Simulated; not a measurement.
# YTiSi: where the electrons are

Aim: see in YTiSi how the density differs from that of free atoms, which states sit where, how charge passes between sublattices and how compression changes the bonding charge. The geometry is as listed and is not relaxed.

Method: DFT PBEsol, scalar-relativistic, plane waves, PAW.

## (1) The system as given

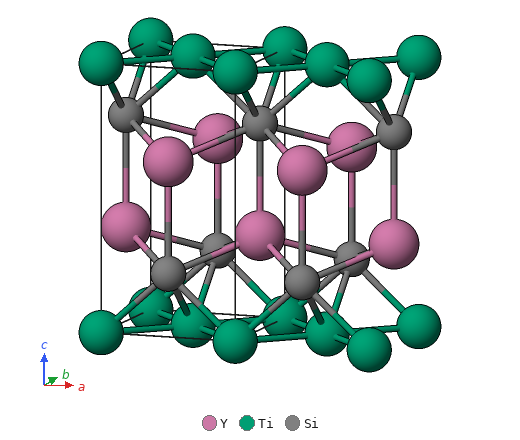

Start, viewed slightly off an axis; yttrium pink, titanium teal, silicon grey. 2×1×1 cells are drawn. Atoms on the faces are drawn again on the opposite ones.

Coordinates:

```xyz
6
Lattice="4.0180 0.0000 0.0000 0.0000 4.0180 0.0000 0.0000 0.0000 7.6872" Properties=species:S:1:pos:R:3 pbc="T T T"
Y     0.0000    2.0090    2.6865
Y     2.0090    0.0000    5.0007
Ti    0.0000    0.0000    0.0000
Ti    2.0090    2.0090    0.0000
Si    0.0000    2.0090    5.8841
Si    2.0090    0.0000    1.8031
```

The structure comes from the Materials Project (structure only).

## (2) The base run

input.yaml reads:

```yaml
crystal:
  lattice:
    - [4.01804628, 0.0, 0.0]
    - [0.0, 4.01804628, 0.0]
    - [0.0, 0.0, 7.68723114]
  atoms:
    - { symbol: "Y", position: [0.0, 0.5, 0.34947918] }
    - { symbol: "Y", position: [0.5, 0.0, 0.65052082] }
    - { symbol: Ti, position: [0.0, 0.0, 0.0], spin: 1.0 }
    - { symbol: Ti, position: [0.5, 0.5, 0.0], spin: 1.0 }
    - { symbol: Si, position: [0.0, 0.5, 0.76544462] }
    - { symbol: Si, position: [0.5, 0.0, 0.23455538] }
magnetization:
  spin_polarized: true
basis:
  ecutwfc: 420
  fft_grid_basis: typed
kpoints:
  mp_grid: { grid: [8, 8, 6] }
hamiltonian:
  xc: pbesol
  pseudopotentials: { kind: paw }
scf:
  occupations: { method: gaussian, width: 0.05 }
output:
  forces: true
  stress: true
  eigenvalues: true
  bader: true
  write_density: true
  volumetric_format: npy
  populations: true
  elf: true
```

Started as:

```sh
> dft run input.yaml --threads 2 --pin off --max-ram 4096MiB --backend cpu --events-out ev --progress --plain --runs-dir out
```

Log (excerpt; [...] marks lines left out):

```text
Warning: RAYON_NUM_THREADS=2 ignored (pool sized by the plan → 2); use --threads N
[...]
Pseudopotentials: kind: paw
Pseudopotential: Y, paw, valence charge 11, recommended cutoff 420 eV (normal), Y.paw
Pseudopotential: Ti, paw, valence charge 12, recommended cutoff 420 eV (normal), Ti.paw
Pseudopotential: Si, paw, valence charge 4, recommended cutoff 420 eV (normal), Si.paw
Functional definition: PBEsol
[...]
Crystal: 6 atoms, lattice volume = 124.108 Å³
Basis set: ecut = 420 eV, 2425 PW (Γ), exchange–correlation on 54×54×108 points (8 copies of the dense FFT grid, shifted against one another)
Bands: 34, of which v1, the nominal top of the filled ones, is band 27 counted from 1 (26 counted from 0)
Symmetry: 16 space group operations
Space group: P4/nmm (ITA 129), of the structure as read, at distance tolerance 5.0e-5 Å
Magnetic group: BNS 129.411 (UNI 1071), of the structure as read, at distance tolerance 5.0e-5 Å
k-points: 60 of 384
[...]
Starting moments: Σ|m| = 2 μB on 2 of 6 sites
[...]
SCF iter   1: F=—  HF=-13786.735263 eV  |F-HF|=—  |Δ(HF+E_count)|=         —  Δρ=3.45e-2 (↑3.45e-2 ↓2.29e-2)  dr2=7.38e0  dr2_m=5.59e-1  M=0.382 μB ∫|m|=0.668 μB  β_m=0.30  ethr=3.10e-3  ⟨swp⟩=6.2  Hψ=17938  notcnv=0
[...]
spin=Collinear: Kerker preconditioning applied to the charge; magnetization (m = ρ↑ − ρ↓) channel mixes plain (no charge-response kernel on spin).
[...]
Free energy (F): -13785.157651 eV
[...]
E sigma→0 (E₀):  -13785.155540 eV
Entropy (-TS):   -0.004221 eV (-0.703 meV/atom)
Fermi energy:    10.639418 eV
[...]
--- Forces (eV/Å), atoms counted from 1 ---
  atom   1  Y      0.00000000     0.00000000    -0.39990812
  atom   2  Y      0.00000000     0.00000000     0.39990812
  atom   3  Ti     0.00000000     0.00000000     0.00000000
  atom   4  Ti     0.00000000     0.00000000     0.00000000
  atom   5  Si     0.00000000     0.00000000     0.00439049
  atom   6  Si     0.00000000     0.00000000    -0.00439049
[...]
--- Stress (GPa, compression-positive) ---
       -2.999611       0.000000       0.000000
        0.000000      -2.999611       0.000000
        0.000000       0.000000      -4.838611
  P = ⅓ Tr σ = -3.6126 GPa (-36.126 kbar)
--- Band table (eV; the first three rows and the last of 120) ---
[...]
--- Löwdin populations: 6 sites ---
  site symbol       q [e]    m [muB]
     0      Y     10.6842    -0.2109
     1      Y     10.6842    -0.2109
     2     Ti     11.4926     0.3486
     3     Ti     11.4926     0.3486
     4     Si      4.6240     0.0080
     5     Si      4.6240     0.0080
  spilling = 0.007379 (of n_electrons = 54.000000)
--- Bader charges: 6 sites ---
  site symbol  charge [e]  shift [e]    m [muB]
     0      Y      1.3662     0.0000    -0.1456
     1      Y      1.3663     0.0000    -0.1456
     2     Ti      0.7249     0.0044     0.3185
     3     Ti      0.7249     0.0044     0.3185
     4     Si     -2.0912     0.0044    -0.0301
     5     Si     -2.0912     0.0044    -0.0301
  estimated error of the sums over rays = 5.9e-4 e
```

Run time: 54 s. Hardware: 2 threads of Intel Xeon at 2.70GHz, shared host; peak memory 0.69 GiB.

## (3) Density, ELF and deformation density

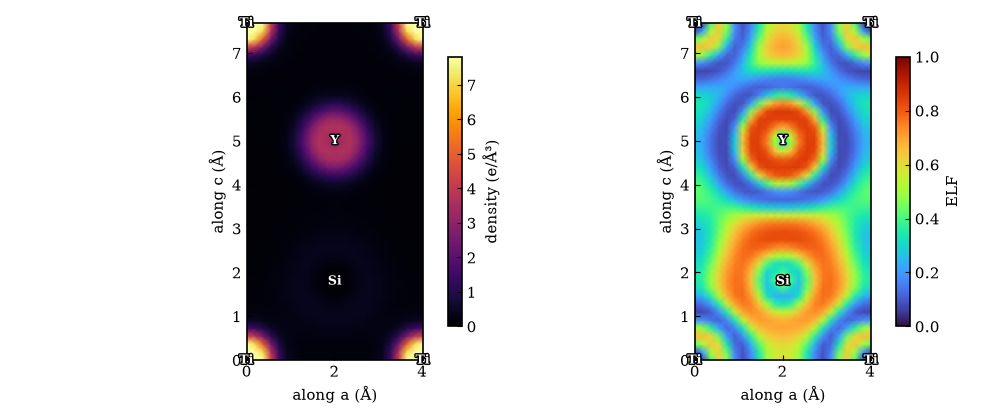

Density (left) and ELF (right) in a lattice plane of the grid's cell (edges 4.02 and 7.69 Å, at 0.000 of the third edge), which holds Y and Ti and Si. Only atoms in the plane are labelled; the density scale stops at 7.82 e/Å³. Both are smooth fields of the valence electrons: close to the nuclei they are not physical.

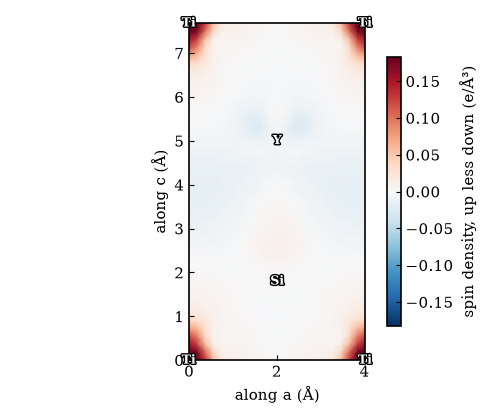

Spin density in a lattice plane of the grid's cell (edges 4.02 and 7.69 Å, at 0.000 of the third edge), which holds Y and Ti and Si.

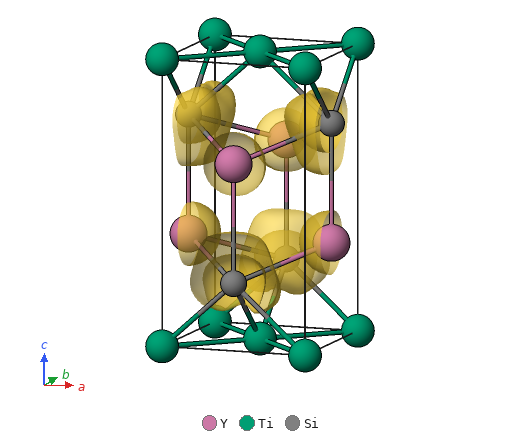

Surface of ELF = 0.74, drawn in one cell.

The highest ELF values outside the cores: 0.82 in the shell around Si, 1.0 Å from Si; 0.80 beside Si, off the lines to its neighbours, 1.1 Å from Si; 0.70 between the atoms, 2.1 Å from Ti.

The reference for the deformation density is the superposition of neutral spherical atoms (taken from a run stopped after its first cycle, not shown).

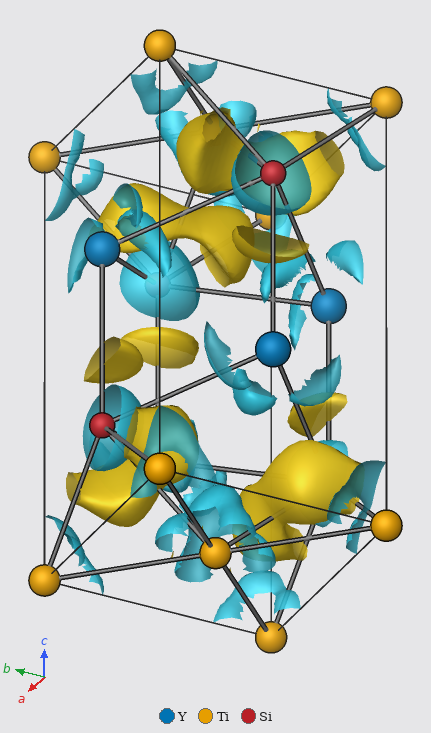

Density of the crystal less the sum of free-atom densities: yellow surfaces at +0.03 and cyan ones at −0.03 e/Å³, in the conventional cell seen at an oblique angle (the regions close to the nuclei are left out).

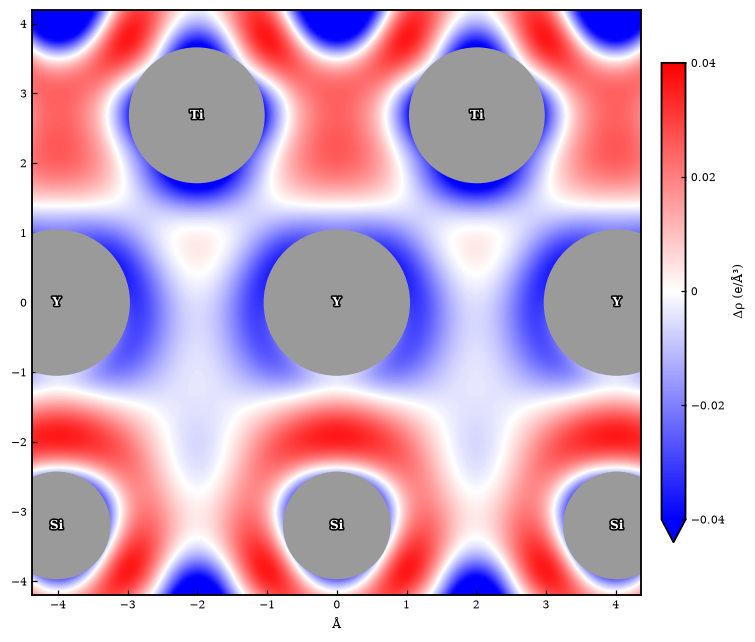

Also shown: a map on the (100) plane of the conventional cell, with grey discs over the atomic cores.

*Describe the bonding charge.*

- Si–Ti (2.70 Å): Δρ is +0.03 e/Å³ at the midpoint.
- Ti–Ti (2.84 Å): Δρ is +0.01 e/Å³ at the midpoint.
- Si–Y (2.98 Å): Δρ is +0.02 e/Å³ at the midpoint: little charge gathers at the midpoint.
- Outside the cores the largest gain is 0.05 e/Å³, 1.3 Å from a Si nucleus, and the largest loss 0.04 e/Å³, at the edge of the Ti core regions.
- The rearranged charge, half the integral of |Δρ|, is about 0.18 e an atom.
- Bader charges: Y +1.37, Ti +0.72 and Si −2.09 e.

*Metal or insulator at this level?*

It is a metal at this level of theory.

## (4) Energy-resolved densities and projections

The windows are set from the levels of the base run, in eV from its Fermi level.

input.yaml reads:

```yaml
crystal:
  lattice:
    - [4.01804628, 0.0, 0.0]
    - [0.0, 4.01804628, 0.0]
    - [0.0, 0.0, 7.68723114]
  atoms:
    - { symbol: "Y", position: [0.0, 0.5, 0.34947918], spin: -0.08 }
    - { symbol: "Y", position: [0.5, 0.0, 0.65052082], spin: -0.08 }
    - { symbol: Ti, position: [0.0, 0.0, 0.0], spin: 0.27 }
    - { symbol: Ti, position: [0.5, 0.5, 0.0], spin: 0.27 }
    - { symbol: Si, position: [0.0, 0.5, 0.76544462], spin: 0.01 }
    - { symbol: Si, position: [0.5, 0.0, 0.23455538], spin: 0.01 }
magnetization:
  spin_polarized: true
basis:
  ecutwfc: 420
  fft_grid_basis: typed
kpoints:
  mp_grid: { grid: [8, 8, 6] }
hamiltonian:
  xc: pbesol
  pseudopotentials: { kind: paw }
scf:
  occupations: { method: gaussian, width: 0.05 }
  n_extra_bands: 8
output:
  forces: true
  stress: false
  eigenvalues: true
  bader: false
  write_density: false
  volumetric_format: npy
  populations: true
  band_densities:
    - { e_range: [-0.25, 0.25] }
    - { e_range: [-1.2, 0.0] }
    - { e_range: [0.0, 1.2] }
    - { e_range: [-4.1, -2.72] }
    - { e_range: [-2.72, -1.36] }
    - { e_range: [-8.62, -6.82] }
    - { e_range: [-22.28, -21.88] }
  dos:
    e_range: [-30, 8]
    de: 0.02
    method: { smearing: { sigma: 0.03, scheme: gaussian } }
    projected: { site_lists: { Si: [Si], Ti: [Ti], "Y": ["Y"] } }
checkpoint:
  read: start.run
  write: ck
  compress: false
  write_wavefunctions: false
  write_every: 100000
```

Started as:

```sh
> dft run input.yaml --threads 2 --pin off --max-ram 4096MiB --backend cpu --events-out ev --progress --plain --runs-dir out
```

Log (excerpt; [...] marks lines left out):

```text
Warning: checkpoint.read: spin seed differs: saved e9ba0aa1824f…, current c656870d6cfb…; the loaded state replaces the seed-built initial guess (but the starting_ns of a DFT+U solve that opens without the state's occupation matrices), so the run may converge into the producing seed's [...]
Warning: RAYON_NUM_THREADS=2 ignored (pool sized by the plan → 2); use --threads N
scf.n_extra_bands = 8 over 27 filled bands (N_el = 54.0): the run solves 35 bands
[...]
[... 5 set-up lines as earlier in the session ...]
[...]
Crystal: 6 atoms, lattice volume = 124.108 Å³
Basis set: ecut = 420 eV, 2425 PW (Γ), exchange–correlation on 54×54×108 points (8 copies of the dense FFT grid, shifted against one another)
[...]
  atom   5  Si     0.00000000     0.00000000     0.00440054
  atom   6  Si     0.00000000     0.00000000    -0.00440054
[...]
--- Band table (eV; the first three rows and the last of 120) ---
[...]
--- Löwdin populations: 6 sites ---
  site symbol       q [e]    m [muB]
     0      Y     10.6842    -0.2109
     1      Y     10.6842    -0.2109
     2     Ti     11.4926     0.3486
     3     Ti     11.4926     0.3486
     4     Si      4.6240     0.0080
     5     Si      4.6240     0.0080
  spilling = 0.007379 (of n_electrons = 54.000000)
--- Band densities, each state counted as filled ---
  window                                       electrons  max residual (eV)  cut levels
  e_range: [-0.25, 0.25]             1.476562 + 1.770833             1.3e-4           0
  e_range: [-1.2, 0]                 3.557292 + 3.276042             1.8e-6           0
  e_range: [0, 1.2]                  2.656250 + 2.729167             1.6e-4           0
  e_range: [-4.1, -2.72]             1.898438 + 1.835938             9.7e-7           0
  e_range: [-2.72, -1.36]            3.497396 + 3.497396             9.2e-7           0
  e_range: [-8.62, -6.82]            2.000000 + 2.000000             8.7e-7           0
  e_range: [-22.28, -21.88]          6.000000 + 6.000000             4.2e-7           0
```

Run time: 17 s. Hardware: 2 threads of Intel Xeon at 2.70GHz, shared host; peak memory 0.68 GiB.

```tsv
window (eV from the Fermi level)	what it holds	electrons a cell	main Löwdin character
−22.28 to −21.88 eV	a separate group of bands (semicore or deep states)	12.00	Y 4p (over 95 %)
−8.6 to −6.8 eV	a separate group of bands	4.00	Si 3s (60 %), Y 4d (10 %) and Ti 4s (10 %)
−4.1 to −2.7 eV	the lower third of the occupied valence band	3.73	Si 3p (45 %), Y 4d (15 %) and Ti 3d (15 %)
−2.7 to −1.4 eV	the middle third of the occupied valence band	7.00	Si 3p (50 %), Ti 3d (25 %) and Y 4d (20 %)
−1.2 to 0.0 eV	the filled states just under the Fermi level	6.83	Ti 3d (50 %), Y 4d (30 %) and Si 3p (15 %)
−0.25 to +0.25 eV	the states at the Fermi level	3.25	Ti 3d (50 %), Y 4d (40 %) and Si 3p (10 %)
0.0 to +1.2 eV	the empty states just over the Fermi level	5.38	Ti 3d (55 %) and Y 4d (40 %)
```

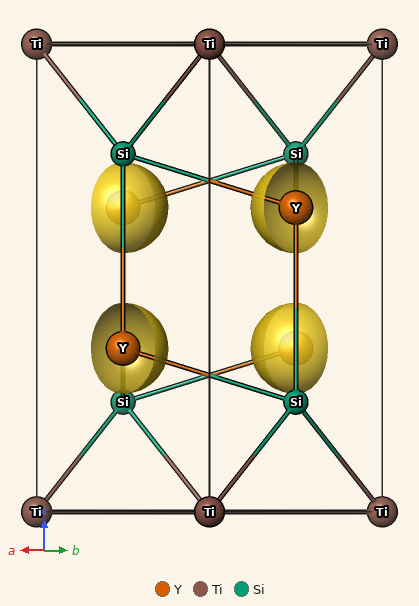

Density of the Kohn–Sham states from −22.28 to −21.88 eV about the Fermi level (a separate group of bands (semicore or deep states)), scaled to one electron a cell: yellow surface at 0.1 1/Å³, in the conventional cell seen along [110].

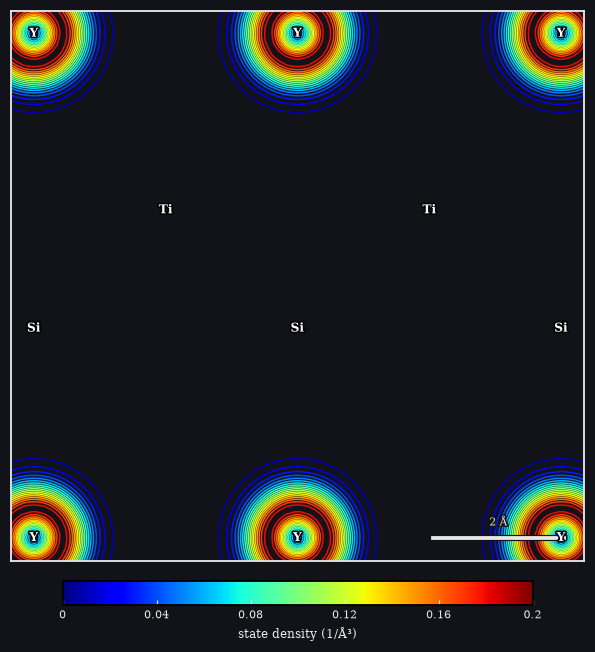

The same field as a map on the (010) plane of the conventional cell.

*What is the character of these states?*

- Löwdin projections on the PAW files' atomic orbitals give Y 4p (over 95 %).
- In space (atomic cells sized by Bader volumes) the density divides as Y over 95 %, Si little and Ti little.
- It nearly vanishes midway along Si–Ti contacts.
- It nearly vanishes midway along Ti–Ti contacts.
- The group holds 12 electrons' worth of states (spin counted) in the cell of the calculation (6 atoms).
- The states are tightly held on the atoms.

## (5) The crystal without its Y atoms

The atoms left keep their places in the same cell.

input.yaml reads:

```yaml
crystal:
  lattice:
    - [4.01804628, 0.0, 0.0]
    - [0.0, 4.01804628, 0.0]
    - [0.0, 0.0, 7.68723114]
  atoms:
    - { symbol: Ti, position: [0.0, 0.0, 0.0], spin: 1.0 }
    - { symbol: Ti, position: [0.5, 0.5, 0.0], spin: 1.0 }
    - { symbol: Si, position: [0.0, 0.5, 0.76544462], spin: 1.0 }
    - { symbol: Si, position: [0.5, 0.0, 0.23455538], spin: 1.0 }
magnetization:
  spin_polarized: true
basis:
  ecutwfc: 420
  fft_grid_basis: typed
kpoints:
  mp_grid: { grid: [8, 8, 6] }
hamiltonian:
  xc: pbesol
  pseudopotentials: { kind: paw }
scf:
  occupations: { method: gaussian, width: 0.1 }
output:
  forces: true
  stress: true
  eigenvalues: true
  bader: true
  write_density: true
  volumetric_format: npy
  populations: true
```

Started as:

```sh
> dft run input.yaml --threads 2 --pin off --max-ram 4096MiB --backend cpu --events-out ev --progress --plain --runs-dir out
```

Log (excerpt; [...] marks lines left out):

```text
Warning: RAYON_NUM_THREADS=2 ignored (pool sized by the plan → 2); use --threads N
[...]
[... 4 set-up lines as earlier in the session ...]
[...]
Crystal: 4 atoms, lattice volume = 124.108 Å³
Basis set: ecut = 420 eV, 2425 PW (Γ), exchange–correlation on 54×54×108 points (8 copies of the dense FFT grid, shifted against one another)
Bands: 22, of which v1, the nominal top of the filled ones, is band 16 counted from 1 (15 counted from 0)
[... 2 set-up lines as earlier in the session ...]
Magnetic group: BNS 129.411 (UNI 1071), of the structure as read, at distance tolerance 5.0e-5 Å
k-points: 60 of 384
[...]
Starting moments: Σ|m| = 4 μB on 4 of 4 sites
[...]
WARN: the starting moments were not kept: the SCF closed with an absolute magnetisation of 4.1e-4 μB, where they sum to 4 μB in size (4 sites). That is at most 0.1 of that sum. Measured as dr2_m measures the in/out step, that magnetisation stands 1.8e-8 eV from none, at or under the [...]
Entropy (-TS):   -0.036903 eV (-9.226 meV/atom)
Fermi energy:    3.662392 eV
[...]
--- Forces (eV/Å), atoms counted from 1 ---
  atom   1  Ti     0.00000000     0.00000000    -0.00000000
  atom   2  Ti     0.00000000     0.00000000     0.00000000
  atom   3  Si     0.00000000     0.00000000     1.66913502
  atom   4  Si     0.00000000     0.00000000    -1.66913502
[...]
--- Stress (GPa, compression-positive) ---
       -5.084064       0.000000       0.000000
        0.000000      -5.084064       0.000000
        0.000000       0.000000      -8.606323
  P = ⅓ Tr σ = -6.2582 GPa (-62.582 kbar)
--- Band table (eV; the first three rows and the last of 120) ---
[... band rows left out ...]
[...]
--- Löwdin populations: 4 sites ---
  site symbol       q [e]    m [muB]
     0     Ti     11.4783    -0.0002
     1     Ti     11.4783    -0.0002
     2     Si      4.3841     0.0000
     3     Si      4.3841     0.0000
  spilling = 0.008598 (of n_electrons = 32.000000)
--- Bader charges: 4 sites ---
  site symbol  charge [e]  shift [e]    m [muB]
     0     Ti      0.8879     0.0047    -0.0002
     1     Ti      0.8878     0.0047    -0.0002
     2     Si     -0.8878     0.0047     0.0000
     3     Si     -0.8878     0.0047     0.0000
  estimated error of the sums over rays = 4.9e-4 e
```

Wall time 43 s (2 threads of Intel Xeon at 2.70GHz, shared host); peak memory 0.59 GiB.

## (6) The Y sublattice alone

The atoms left keep their places in the same cell.

input.yaml reads:

```yaml
crystal:
  lattice:
    - [4.01804628, 0.0, 0.0]
    - [0.0, 4.01804628, 0.0]
    - [0.0, 0.0, 7.68723114]
  atoms:
    - { symbol: "Y", position: [0.0, 0.5, 0.34947918] }
    - { symbol: "Y", position: [0.5, 0.0, 0.65052082] }
basis:
  ecutwfc: 420
  fft_grid_basis: typed
kpoints:
  mp_grid: { grid: [8, 8, 6] }
hamiltonian:
  xc: pbesol
  pseudopotentials: { kind: paw }
scf:
  occupations: { method: gaussian, width: 0.1 }
output:
  forces: true
  stress: true
  eigenvalues: true
  bader: true
  write_density: true
  volumetric_format: npy
```

Started as:

```sh
> dft run input.yaml --threads 2 --pin off --max-ram 4096MiB --backend cpu --events-out ev --progress --plain --runs-dir out
```

Log (excerpt; [...] marks lines left out):

```text
Warning: RAYON_NUM_THREADS=2 ignored (pool sized by the plan → 2); use --threads N
[...]
[... 3 set-up lines as earlier in the session ...]
[...]
Crystal: 2 atoms, lattice volume = 124.108 Å³
Basis set: ecut = 420 eV, 2425 PW (Γ), exchange–correlation on 54×54×108 points (8 copies of the dense FFT grid, shifted against one another)
Bands: 15, of which v1, the nominal top of the filled ones, is band 11 counted from 1 (10 counted from 0)
[... 2 set-up lines as earlier in the session ...]
k-points: 60 of 384
[...]
SCF iter   1: F=—  HF=-7588.002388 eV  |F-HF|=—  |Δ(HF+E_count)|=         —  Δρ=5.52e-3  dr2=2.74e-1  ethr=1.77e-3  ⟨swp⟩=3.6  Hψ=3802  notcnv=0
[...]
  atom   2  Y      0.00000000     0.00000000    -0.53457054
[...]
--- Stress (GPa, compression-positive) ---
       -6.029652       0.000000       0.000000
        0.000000      -6.029652       0.000000
        0.000000       0.000000      -3.867553
  P = ⅓ Tr σ = -5.3090 GPa (-53.090 kbar)
--- Band table (eV; the first three rows and the last of 60) ---
  k-point 0: bands = ["-39.7676", "-39.7379", "-19.8759", "-19.7289", "-19.6571", "-19.6571", "-19.5584", "-19.5584", "0.1936", "2.3900", "3.3916", "3.6953", "5.0131", "5.2696", "5.3200"]
[...]
--- Bader charges: 2 sites ---
  site symbol  charge [e]  shift [e] shared [e]
     0      Y      0.0287     0.0000     0.0000
     1      Y      0.0287     0.0000     0.0000
  maxima off the nuclei: 2, with 0.0575 electrons
  on the straight line to a nucleus their density falls by 5.6e-4 of itself; PAW files or a low cutoff
  can make one that falls by little (a run on other files and one at a higher cutoff tell): if they did, read the shared
  charge, to which what the maxima have on the atom's side is counted
  estimated error of the sums over rays = 5.3e-4 e
```

It took 12 s on 2 threads of Intel Xeon at 2.70GHz, shared host; peak memory 0.43 GiB.

(Part 1 of 2 ends here.)
